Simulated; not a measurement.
# Formation energy of V_K in K₂TiF₆

A K vacancy (V_K) in K₂TiF₆ (P3̄m1), in a supercell of 54 atoms. The energies are r²SCAN results of an electronic-structure code. Formation energies are given with chemical potentials of the pure elements. For K this is the K-rich limit, where the defect costs the most; other conditions shift all charge states alike. The solid line is the lowest formation energy, dotted lines continue each charge state, and the slope is the charge.

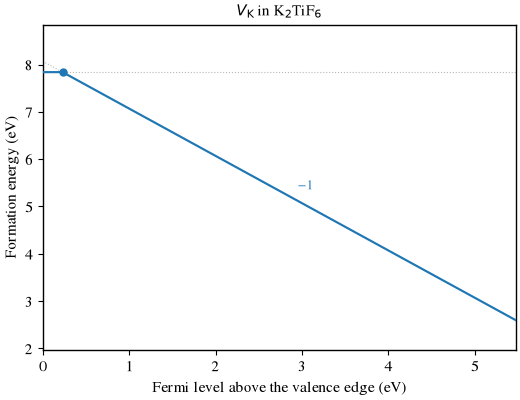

**Which charge state is the lowest with the Fermi level 4.4 eV above the valence edge, and what does the defect cost there?** −1, at 3.67 eV.

**Where is the level ε(0/−1)?** 0.23 eV above the valence edge, which is 5.24 eV below the conduction edge.

**Does it act as a donor or an acceptor when the Fermi level is in the middle of the gap?** As an acceptor: it is negatively charged.

Charge states from 0 to −1 were run. The corrections for finite cell size reach 0.59 eV. The gap is 5.47 eV in r²SCAN, as a rule still less than the measured one.

Unless a measurement is named, the values are calculated.

Measured cost of this study's runs, whether or not they are used above, all on 4 threads of Arm Neoverse V1, shared host:

| run | level | formula | atoms | charge | k-mesh | cutoff | wall time |
| --- | --- | --- | --- | --- | --- | --- | --- |
| relaxation of atoms | r2SCAN | K11Ti6F36 | 53 | -1 | 1×1×1 | 500 eV | 61 s |
| relaxation of atoms | r2SCAN, spin-polarised | K11Ti6F36 | 53 | 0 | 1×1×1 | 500 eV | 4.4 min |
| relaxation of atoms | r2SCAN | K2TiF6 | 27 | 0 | 1×1×2 | 500 eV | 10 s |
| SCF, from a saved state | r2SCAN | K11Ti6F36 | 53 | -1 | 1×1×1 | 500 eV | 8.1 s |
| SCF, from a saved state | r2SCAN, spin-polarised | K11Ti6F36 | 53 | 0 | 1×1×1 | 500 eV | 57 s |
| SCF and fields at the nuclei, from a saved state | r2SCAN, spin-polarised | K11Ti6F36 | 53 | 0 | 1×1×1 | 500 eV | 25 s |
| SCF | r2SCAN | K2TiF6 | 27 | 0 | 1×1×2 | 500 eV | 5.9 s |
| SCF and bands | r2SCAN | K2TiF6 | 9 | 0 | 6×6×6 | 500 eV | 20 s |
| place-levels (post-processing) | r2SCAN | K11Ti6F36 | 53 | 0 | – | – | 0.23 s |

Each time is that of one step. Some steps read the files of earlier runs, which need not all be listed here.
